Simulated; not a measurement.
# AlBH₆OSi: a spread of methods and bases, part 2 of 2

Gaussian basis; the settings change from run to run.

## Step 6: CAM-B3LYP/def2-mTZVPP

Options: density fitting with def2-universal-jkfit.

in.yaml

```yaml
crystal:
  periodic: [false, false, false]
  atoms:
    - {symbol: B, position_ang: [-1.734565, 1.840041, 0.032452]}
    - {symbol: Al, position_ang: [0.290455, 1.285373, 0.337043]}
    - {symbol: O, position_ang: [0.716548, -0.329591, 0.077600]}
    - {symbol: Si, position_ang: [0.957987, -1.906842, -0.210200]}
    - {symbol: H, position_ang: [-2.558611, 1.791376, 0.902856]}
    - {symbol: H, position_ang: [-2.148260, 2.233360, -1.022681]}
    - {symbol: H, position_ang: [1.455302, 2.264707, 0.791931]}
    - {symbol: H, position_ang: [1.408613, -2.591480, 1.031104]}
    - {symbol: H, position_ang: [-0.300018, -2.553288, -0.676196]}
    - {symbol: H, position_ang: [1.995751, -2.084755, -1.260809]}
basis:
  gaussian: {orbitals: def2-mTZVPP, fitting: {mean_field: def2-universal-jkfit}}
hamiltonian: {xc: {name: CAM-B3LYP}}
output: {forces: true}
```

The run is started by

```sh
> dft run in.yaml --threads 2 --pin off --events-out ev --progress --plain --max-ram 4352MiB
```

Log, cut to the lines that bear on the results:

```text
Functional definition: CAM-B3LYP
  name "CAM-B3LYP"
  cite "Yanai, Tew & Handy, Chem. Phys. Lett. 393, 51 (2004) doi:10.1016/j.cplett.2004.06.011"
  cite "Iikura, Tsuneda, Yanai & Hirao, J. Chem. Phys. 115, 3540 (2001) doi:10.1063/1.1383587"
  cite "Becke, Phys. Rev. A 38, 3098 (1988) doi:10.1103/PhysRevA.38.3098"
  cite "Lee, Yang & Parr, Phys. Rev. B 37, 785 (1988) doi:10.1103/PhysRevB.37.785"
  cite "Vosko, Wilk & Nusair, Can. J. Phys. 58, 1200 (1980) doi:10.1139/p80-159"
[...]
  # Exact exchange under (alpha + beta erf(omega r))/r, Becke's under what is left of 1/r.
[...]
516 factors; integrals over basis functions are off by at most 8.7e-1 eV
516 factors; integrals over basis functions are off by at most 2.3e-5 eV
[...]
mean field -17296.92109437 eV, -635.6501259438 hartree, gradient 1.7e-5 eV, S^2 0.000000; 0 other end points of the search recorded, 0 dependent functions left out
[...]
Atom 0 at    -1.734565     1.840041     0.032452 Å, force    -0.059043     0.039360    -0.004425 eV/Å
Atom 1 at     0.290455     1.285373     0.337043 Å, force     0.002809     0.161014     0.034035 eV/Å
Atom 2 at     0.716548    -0.329591     0.077600 Å, force     0.014242     0.076583     0.019226 eV/Å
Atom 3 at     0.957987    -1.906842    -0.210200 Å, force     0.043815    -0.310718    -0.058060 eV/Å
Atom 4 at    -2.558611     1.791376     0.902856 Å, force     0.084311     0.002153    -0.092999 eV/Å
Atom 5 at    -2.148260     2.233360    -1.022681 Å, force     0.041088    -0.047171     0.110394 eV/Å
Atom 6 at     1.455302     2.264707     0.791931 Å, force    -0.102283    -0.085106    -0.038563 eV/Å
Atom 7 at     1.408613    -2.591480     1.031104 Å, force    -0.046782     0.073093    -0.127382 eV/Å
Atom 8 at    -0.300018    -2.553288    -0.676196 Å, force     0.127568     0.068835     0.049224 eV/Å
Atom 9 at     1.995751    -2.084755    -1.260809 Å, force    -0.105725     0.021958     0.108550 eV/Å
Dipole moment:    -0.101098     0.111921     0.003528 e Å
```

It took 1.8 s on 2 threads of Arm Neoverse V2, shared host.

Largest force 0.319 eV/Å, dipole 0.72 D.

## Step 7: revPBE0/def2-SVPD

Edit in.yaml of step 6 so:

```diff
@@ -14,4 +14,3 @@
 basis:
-  gaussian: {orbitals: def2-mTZVPP, fitting: {mean_field: def2-universal-jkfit}}
-hamiltonian: {xc: {name: CAM-B3LYP}}
-output: {forces: true}
+  gaussian: {orbitals: def2-SVPD}
+hamiltonian: {xc: {name: revPBE0}}
```

Launched as before.

Log, cut to the lines that bear on the results:

```text
Functional definition: revPBE0
  name "revPBE0"
  cite "Zhang & Yang, Phys. Rev. Lett. 80, 890 (1998) doi:10.1103/PhysRevLett.80.890"
  cite "Adamo & Barone, J. Chem. Phys. 110, 6158 (1999) doi:10.1063/1.478522"
  cite "Perdew, Burke & Ernzerhof, Phys. Rev. Lett. 77, 3865 (1996) doi:10.1103/PhysRevLett.77.3865"
[...]
1218 factors; their error is unknown
[...]
mean field -17285.69819951 eV, -635.2376921647 hartree, gradient 4.5e-5 eV, S^2 0.000000; 0 other end points of the search recorded, 0 dependent functions left out
reference -17285.69825766 eV, -635.2376943019 hartree; 23, 23 occupied and 116, 116 virtual orbitals, 1218 factors
Total energy: -17285.69825766 eV, -635.2376943019 hartree
```

Wall time 2 s (2 threads of Arm Neoverse V2, shared host).

## Step 8: revPBE/cc-pVTZ

This run has atoms shaken by 0.15 Å, finite nuclei.

in.yaml

```yaml
crystal:
  periodic: [false, false, false]
  atoms:
    - {symbol: B, position_ang: [-1.748183, 1.856117, 0.172822]}
    - {symbol: Al, position_ang: [0.186091, 1.274037, 0.253487]}
    - {symbol: O, position_ang: [0.536696, -0.639995, -0.083569]}
    - {symbol: Si, position_ang: [1.038156, -1.858532, -0.188075]}
    - {symbol: H, position_ang: [-2.678587, 1.855425, 0.974354]}
    - {symbol: H, position_ang: [-2.339057, 2.180175, -0.925836]}
    - {symbol: H, position_ang: [1.329778, 2.144783, 0.638171]}
    - {symbol: H, position_ang: [1.296323, -2.520658, 1.082520]}
    - {symbol: H, position_ang: [-0.441007, -2.518683, -0.552204]}
    - {symbol: H, position_ang: [2.035294, -2.068843, -1.482980]}
basis:
  gaussian: {orbitals: cc-pVTZ, nuclear_model: gaussian}
hamiltonian: {xc: {name: revPBE}}
output: {forces: true}
```

Launched as before.

Log, cut to the lines that bear on the results:

```text
Functional definition: revPBE
  name "revPBE"
  cite "Zhang & Yang, Phys. Rev. Lett. 80, 890 (1998) doi:10.1103/PhysRevLett.80.890"
  cite "Perdew, Burke & Ernzerhof, Phys. Rev. Lett. 77, 3865 (1996) doi:10.1103/PhysRevLett.77.3865"
[...]
1287 factors; their error is unknown
[...]
mean field -17289.10126104 eV, -635.3627523697 hartree, gradient 4.4e-5 eV, S^2 0.000000; 1 other end points of the search recorded, 0 dependent functions left out
[...]
reference -17289.10132554 eV, -635.3627547397 hartree; 23, 23 occupied and 189, 189 virtual orbitals, 1287 factors
Total energy: -17289.10132554 eV, -635.3627547397 hartree
Atom 0 at    -1.748183     1.856117     0.172822 Å, force    -2.906495     0.286165    -1.330439 eV/Å
Atom 1 at     0.186091     1.274037     0.253487 Å, force     0.205926    -3.746212    -0.540402 eV/Å
Atom 2 at     0.536696    -0.639995    -0.083569 Å, force    -8.902475    28.138175     2.959757 eV/Å
Atom 3 at     1.038156    -1.858532    -0.188075 Å, force     6.504472   -24.074742    -4.637318 eV/Å
Atom 4 at    -2.678587     1.855425     0.974354 Å, force     0.723897     0.012743     0.125874 eV/Å
Atom 5 at    -2.339057     2.180175    -0.925836 Å, force     0.989639    -0.200666     0.955920 eV/Å
Atom 6 at     1.329778     2.144783     0.638171 Å, force     1.463798     0.839751     0.320817 eV/Å
Atom 7 at     1.296323    -2.520658     1.082520 Å, force     1.032948    -0.535620     0.727856 eV/Å
Atom 8 at    -0.441007    -2.518683    -0.552204 Å, force     1.458820    -0.692570    -0.109038 eV/Å
Atom 9 at     2.035294    -2.068843    -1.482980 Å, force    -0.570530    -0.027025     1.526974 eV/Å
Dipole moment:    -0.034835     0.930614     0.198210 e Å
```

Run time: 3.2 s. Hardware: 2 threads of Arm Neoverse V2, shared host.

Largest force 29.661 eV/Å, dipole 4.57 D.

## Step 9: B2PLYP/pcseg-2

Set apart from the defaults: charge +1, multiplicity 2, density fitting with def2-universal-jkfit, finite nuclei, a point charge of -1.00 e beside it.

in.yaml

```yaml
crystal:
  periodic: [false, false, false]
  atoms:
    - {symbol: B, position_ang: [-1.734565, 1.840041, 0.032452]}
    - {symbol: Al, position_ang: [0.290455, 1.285373, 0.337043]}
    - {symbol: O, position_ang: [0.716548, -0.329591, 0.077600]}
    - {symbol: Si, position_ang: [0.957987, -1.906842, -0.210200]}
    - {symbol: H, position_ang: [-2.558611, 1.791376, 0.902856]}
    - {symbol: H, position_ang: [-2.148260, 2.233360, -1.022681]}
    - {symbol: H, position_ang: [1.455302, 2.264707, 0.791931]}
    - {symbol: H, position_ang: [1.408613, -2.591480, 1.031104]}
    - {symbol: H, position_ang: [-0.300018, -2.553288, -0.676196]}
    - {symbol: H, position_ang: [1.995751, -2.084755, -1.260809]}
basis:
  gaussian: {orbitals: pcseg-2, fitting: {mean_field: def2-universal-jkfit}, nuclear_model: gaussian, point_charges: [{charge: -1.00, position_ang: [6.290, 0.620, 0.303]}]}
total_charge: 1
magnetization: {spin_polarized: true, initial_magnetization: 1}
hamiltonian: {xc: {name: B2PLYP}}
```

The command is unchanged.

Log, cut to the lines that bear on the results:

```text
Functional definition: B2PLYP
  name "B2PLYP"
  cite "Grimme, J. Chem. Phys. 124, 034108 (2006) doi:10.1063/1.2148954"
  cite "Becke, Phys. Rev. A 38, 3098 (1988) doi:10.1103/PhysRevA.38.3098"
  cite "Lee, Yang & Parr, Phys. Rev. B 37, 785 (1988) doi:10.1103/PhysRevB.37.785"
[...]
516 factors; integrals over basis functions are off by at most 1.3e0 eV
[...]
mean field -17277.77082600 eV, -634.9463665618 hartree, gradient 4.7e-6 eV, S^2 0.778392; 6 other end points of the search recorded, 0 dependent functions left out
12 core orbitals not correlated: weight in the atoms' cores, before any rotation towards them, 1.000 or more for the frozen orbitals, at most 0.000 for the correlated occupied ones
reference -17277.77105448 eV, -634.9463749581 hartree; 11, 10 occupied and 189, 190 virtual orbitals, 516 factors
second order -16.90476517 eV of doubles, -0.00000000 eV of singles
Total energy: -17282.33534107 eV, -635.1141093967 hartree
```

Wall time 18 s (2 threads of Arm Neoverse V2, shared host); peak memory 0.63 GiB.

⟨S²⟩ 0.778.

## Step 10: RPA/aug-pcseg-2

This run has density fitting with cc-pVTZ-jkfit, correlated electrons set to all, high accuracy.

Edit in.yaml of step 9 so:

```diff
@@ -14,5 +14,5 @@
 basis:
-  gaussian: {orbitals: pcseg-2, fitting: {mean_field: def2-universal-jkfit}, nuclear_model: gaussian, point_charges: [{charge: -1.00, position_ang: [6.290, 0.620, 0.303]}]}
-total_charge: 1
-magnetization: {spin_polarized: true, initial_magnetization: 1}
-hamiltonian: {xc: {name: B2PLYP}}
+  gaussian: {orbitals: aug-pcseg-2, fitting: {mean_field: cc-pVTZ-jkfit}}
+hamiltonian: {xc: {name: HF}}
+correlation: {method: rpa, electrons: all}
+accuracy: high
```

Same command.

Log:

```text
Functional definition: HF
  name "HF"
  cite "Fock, Z. Phys. 61, 126 (1930) doi:10.1007/BF01340294"
  parent pbe
  exchange = exact_x
  correlation = 0
580 factors; integrals over basis functions are off by at most 8.2e-1 eV
mean field evaluation 1: about -17247.8808 eV, gradient 4.4e1 eV
mean field evaluation 2: about -17250.3995 eV, gradient 3.2e1 eV
mean field evaluation 4: about -17252.1585 eV, gradient 4.4e-1 eV
mean field -17252.16001885 eV, -634.0051867587 hartree, gradient 8.3e-8 eV, S^2 0.000000; 0 other end points of the search recorded, 0 dependent functions left out
reference -17252.16001885 eV, -634.0051867587 hartree; 23, 23 occupied and 307, 307 virtual orbitals, 580 factors
Total energy: -17275.94667476 eV, -634.8793302404 hartree
```

Run time: 3.8 s. Hardware: 2 threads of Arm Neoverse V2, shared host; peak memory 0.51 GiB.

## Step 11: All runs side by side

```tsv
level	charge	multiplicity	geometry	functions	energy (eV)	time
B2PLYP/6-31++G**	0	1	relaxed	120	-17286.254	7 s
PBEsol/def2-TZVPP	0	1	shaken, point charge	230	-17246.604	2.9 s
wB97M-V/cc-pVDZ	0	3	scaled	94	-17288.678	84 s
SVWN5/6-31++G**	0	1	relaxed	120	-17211.461	5.5 s
CAM-B3LYP/def2-mTZVPP	0	1	relaxed	122	-17296.921	1.8 s
revPBE0/def2-SVPD	0	1	relaxed	139	-17285.698	2 s
revPBE/cc-pVTZ	0	1	shaken	212	-17289.101	3.2 s
B2PLYP/pcseg-2	1	2	relaxed, point charge	212	-17282.335	18 s
RPA/aug-pcseg-2	0	1	relaxed	330	-17275.947	3.8 s
```

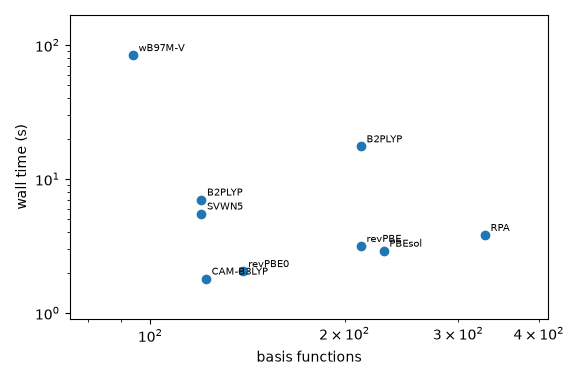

Wall time against the number of basis functions (shared host).

## Step 12: Outcome

What follows sums up all 2 parts.

| quantity | value |
| --- | --- |
| runs | 9 |
| quickest | CAM-B3LYP/def2-mTZVPP, 1.8 s |
| slowest | wB97M-V/cc-pVDZ, 84 s |
| spread of total energies, same state and geometry | 85.5 eV |
| dipole, same state and geometry | 0.72 to 0.81 D |

In words: wB97M-V/cc-pVDZ took 47 times as long as CAM-B3LYP/def2-mTZVPP. The jobs differ in tasks and options as well as level. The totals spread over 85 eV; they can't be compared across methods or bases. At the PBE0-D4/def2-TZVP geometry and in the same state, runs without warnings or point charges leave forces up to 0.97 eV/Å (B2PLYP/6-31++G**), against 29.7 eV/Å where the atoms were moved. At that geometry and state the dipole changes by 12 % between the lowest and highest value.
